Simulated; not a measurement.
# Cu₃N: electron bands

Cu₃N, cubic, space group Pm3̄m (No. 221), a = 3.807 Å. The bands below were taken from a PBE calculation by the program (a plane-wave cutoff of 420 eV and 6 × 6 × 6 k-points). Dots are the computed points. Zero is the top of the valence band.

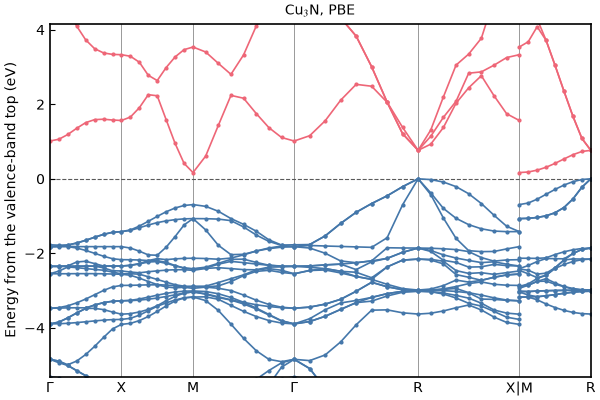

Along this path the valence-band top lies at R and the conduction-band bottom at M. That makes an indirect gap of 0.17 eV. Vertical transitions start at 0.70 eV, between M and R (about 50 % of the way from M). Gaps from PBE tend to fall short of measured ones, often by a third or more.

Measured cost: 1.6 s on 4 threads of Arm Neoverse V1, shared host (SCF and bands, PBE, Cu3N, 4 atoms, k-mesh 6×6×6, cutoff 420 eV).
